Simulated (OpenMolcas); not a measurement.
Multiconfigurational calculation, with input and output: Mn⁴⁺

System: Mn⁴⁺, among 6 point charges of −2.2 e at 1.9 Å, tetragonal octahedron (D4h), axial distortion 1.09, whose field is part of the energies.
Method: state-averaged SS-CASPT2, IPEA shift 0.25, imaginary shift 0.1 hartree, closed shells 3s 3p correlated, active space 3 electrons in the shell 3d, basis ANO-RCC-VDZP, DKH2 scalar Hamiltonian, spin-orbit coupling by RASSI with atomic mean-field integrals (OpenMolcas).

Input file:
```
&GATEWAY
Coord
1

Mn 0.0 0.0 0.0
Basis=ANO-RCC-VDZP
Group=XYZ
NoMove
AngMom=0.0 0.0 0.0
AMFI
XField
3 Angstrom 0
1.900000 0.000000 0.000000 -2.200000
0.000000 1.900000 0.000000 -2.200000
0.000000 0.000000 2.071000 -2.200000
&SEWARD
&RASSCF
FileOrb=start.orb
Symmetry=1
Spin=4
nActEl=3 0 0
Inactive=3 6
Ras2=5 0
CIRoot=10 10 1
SDav=10
CIMx=300
Iter=120 100
PrWF=0.3
OrbListing=Nothing
MaxOrb=0
>>> COPY $Project.JobIph JOB001
&RASSCF
FileOrb=start.orb
Symmetry=1
Spin=2
nActEl=3 0 0
Inactive=3 6
Ras2=5 0
CIRoot=40 40 1
SDav=40
CIMx=300
Iter=120 100
PrWF=0.3
OrbListing=Nothing
MaxOrb=0
>>> COPY $Project.JobIph JOB002
&RASSI
NrOfJobIphs=2 10 40
1 2 3 4 5 6 7 8 9 10
1 2 3 4 5 6 7 8 9 10 11 12 13 14 15 16 17 18 19 20 21 22 23 24 25 26 27
28 29 30 31 32 33 34 35 36 37 38 39 40
IphNames
JOB001
JOB002
EJob
SpinOrbit
DIPRint=1.0
SOCoupling=1000.0
Subsets=2
Property=9
'ANGMOM' 1 'ANGMOM' 2 'ANGMOM' 3 'MLTPL  1' 1 'MLTPL  1' 2 'MLTPL  1' 3
'AMFI' 1 'AMFI' 2 'AMFI' 3
SOProperty=3
'ANGMOM' 1 'ANGMOM' 2 'ANGMOM' 3
>>> COPY JOB001 $Project.JobIph
&CASPT2
Multistate=10 1 2 3 4 5 6 7 8 9 10
NoMult
Frozen=2 3
IPEA=0.25
Imaginary=0.1
MaxIter=60
WThr=0.0 0.3 0.05
PrWF=0.5
NoMix
>>> COPY JOB002 $Project.JobIph
&CASPT2
Multistate=40 1 2 3 4 5 6 7 8 9 10 11 12 13 14 15 16 17 18 19 20 21 22
23 24 25 26 27 28 29 30 31 32 33 34 35 36 37 38 39 40
NoMult
Frozen=2 3
IPEA=0.25
Imaginary=0.1
MaxIter=60
WThr=0.0 0.3 0.05
PrWF=0.5
NoMix
```

The file start.orb holds starting orbitals from an earlier step. A driver script formed the levels outside the program, from RASSI's spin-orbit matrix and the CASPT2 energies (for multi-state variants, the effective Hamiltonian), averaged over the components of each term or state. The log and the time are those of the CASPT2 step.

Hardware: 1 CPU thread, shared host.

Command:
```bash
OMP_NUM_THREADS=1 MOLCAS_MEM=1689 MOLCAS_PROJECT=a pymolcas a.inp > a.log  # once for each step of the input, in one work folder
```

The program's output (extracts):
```
--- CASPT2 ---
Orbital specifications:
      -----------------------

      Symmetry species                           1   2
                                                ag  au
      Frozen orbitals                            2   3
      Inactive orbitals                          1   3
      Active orbitals                            5   0
      Secondary orbitals                         7  13
      Deleted orbitals                           0   0
      Number of basis functions                 15  19
Type of calculation                        SS-CASPT2
      Fock operator                              state-specific
      IPEA shift                                 0.25
      Real shift                                 0.00
      Imaginary shift                            0.10
      The input orbitals will be transformed to quasi-canonical
Reference energy:       -1167.8728091196
      E2 (Non-variational):      -0.2282744184
      Shift correction:          -0.0000532295
      E2 (Variational):          -0.2283276479
      Total energy:           -1168.1011367675
      Residual norm:              0.0000001472
      Reference weight:           0.96769
      Contributions to the CASPT2 correlation energy
      Active & Virtual Only:         -0.0118104297
      One Inactive Excited:          -0.0997985755
      Two Inactive Excited:          -0.1166654132
Reference energy:       -1167.8604050143
      E2 (Non-variational):      -0.2293520762
      Shift correction:          -0.0000543573
      E2 (Variational):          -0.2294064335
      Total energy:           -1168.0898114477
      Residual norm:              0.0000002200
      Reference weight:           0.96731
      Contributions to the CASPT2 correlation energy
      Active & Virtual Only:         -0.0118429274
      One Inactive Excited:          -0.1003261641
      Two Inactive Excited:          -0.1171829847
::    CASPT2 Root  1     Total energy:  -1168.10113677
::    CASPT2 Root  2     Total energy:  -1168.08981145
::    CASPT2 Root  3     Total energy:  -1168.08981145
::    CASPT2 Root  4     Total energy:  -1168.08432958
::    CASPT2 Root  5     Total energy:  -1168.07864042
::    CASPT2 Root  6     Total energy:  -1168.07512363
::    CASPT2 Root  7     Total energy:  -1168.07512362
::    CASPT2 Root  8     Total energy:  -1168.01506967
::    CASPT2 Root  9     Total energy:  -1168.00333640
::    CASPT2 Root 10     Total energy:  -1168.00333638
--- CASPT2 ---
Orbital specifications:
      -----------------------

      Symmetry species                           1   2
                                                ag  au
      Frozen orbitals                            2   3
      Inactive orbitals                          1   3
      Active orbitals                            5   0
      Secondary orbitals                         7  13
      Deleted orbitals                           0   0
      Number of basis functions                 15  19
Type of calculation                        SS-CASPT2
      Fock operator                              state-specific
      IPEA shift                                 0.25
      Real shift                                 0.00
      Imaginary shift                            0.10
      The input orbitals will be transformed to quasi-canonical
Reference energy:       -1167.7724834115
      E2 (Non-variational):      -0.2388615081
      Shift correction:          -0.0000636051
      E2 (Variational):          -0.2389251133
      Total energy:           -1168.0114085248
      Residual norm:              0.0000001139
      Reference weight:           0.96483
      Contributions to the CASPT2 correlation energy
      Active & Virtual Only:         -0.0142181194
      One Inactive Excited:          -0.1052319141
      Two Inactive Excited:          -0.1194114747
Reference energy:       -1167.7705724340
      E2 (Non-variational):      -0.2383088681
      Shift correction:          -0.0000629503
      E2 (Variational):          -0.2383718184
      Total energy:           -1168.0089442523
      Residual norm:              0.0000001019
      Reference weight:           0.96502
      Contributions to the CASPT2 correlation energy
      Active & Virtual Only:         -0.0140717268
      One Inactive Excited:          -0.1049167928
      Two Inactive Excited:          -0.1193203485
::    CASPT2 Root  1     Total energy:  -1168.01140852
::    CASPT2 Root  2     Total energy:  -1168.00894425
::    CASPT2 Root  3     Total energy:  -1168.00885949
::    CASPT2 Root  4     Total energy:  -1168.00885949
::    CASPT2 Root  5     Total energy:  -1168.00580526
::    CASPT2 Root  6     Total energy:  -1168.00493871
::    CASPT2 Root  7     Total energy:  -1168.00026576
::    CASPT2 Root  8     Total energy:  -1168.00026576
::    CASPT2 Root  9     Total energy:  -1168.00101933
::    CASPT2 Root 10     Total energy:  -1167.98259486
::    CASPT2 Root 11     Total energy:  -1167.98259486
::    CASPT2 Root 12     Total energy:  -1167.97833788
::    CASPT2 Root 13     Total energy:  -1167.98012700
::    CASPT2 Root 14     Total energy:  -1167.97465535
::    CASPT2 Root 15     Total energy:  -1167.97492446
::    CASPT2 Root 16     Total energy:  -1167.97492446
::    CASPT2 Root 17     Total energy:  -1167.97298508
::    CASPT2 Root 18     Total energy:  -1167.96422001
::    CASPT2 Root 19     Total energy:  -1167.96422001
::    CASPT2 Root 20     Total energy:  -1167.96760970
::    CASPT2 Root 21     Total energy:  -1167.96502233
::    CASPT2 Root 22     Total energy:  -1167.96502233
::    CASPT2 Root 23     Total energy:  -1167.96914158
::    CASPT2 Root 24     Total energy:  -1167.95407238
::    CASPT2 Root 25     Total energy:  -1167.95584873
::    CASPT2 Root 26     Total energy:  -1167.95325411
::    CASPT2 Root 27     Total energy:  -1167.95325411
::    CASPT2 Root 28     Total energy:  -1167.94288816
::    CASPT2 Root 29     Total energy:  -1167.89629697
::    CASPT2 Root 30     Total energy:  -1167.89636013
```

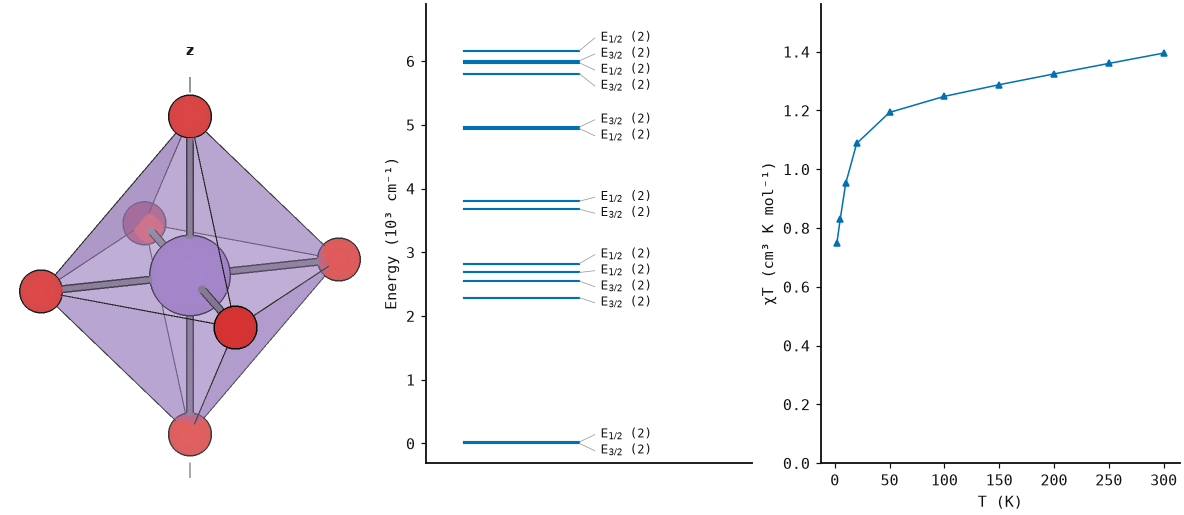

Mn⁴⁺ (3d³) among 6 point charges of −2.2 e at 1.9 Å, arranged as: tetragonal octahedron (D4h), axial distortion 1.09, with its levels and susceptibility. Labels give the representation in O, Td, D4 or D3 as the site allows (double group for half-integer spin) where it could be assigned and, in brackets, the degeneracy; spin-free states, where drawn, share the zero of the spin-orbit levels. Powder susceptibility by Van Vleck's formula. The ground level is E₃/₂, a Kramers doublet, 100 % from states of spin multiplicity 4. Its principal g values are 1.67, 3.12 and 3.12, easy-plane. The next level lies at 24 cm⁻¹ (E₁/₂). χT is 0.750 cm³ K mol⁻¹ at 2 K and 1.40 at 300 K, an effective moment of 3.34 μB.

Summary:

- outcome: converged
- energy of the lowest spin-free term: −1168.10114 hartree
- energy of the lowest spin-orbit level: −1168.10176 hartree
- CASPT2 correlation energy: −0.2283 hartree
- largest spread among components of a term: 0.0 cm⁻¹
- lowest reference weight: 0.960
- wall time: 2.5 s

Remarks:

Limits: point charges lack covalency, field too small at true ligand charges.
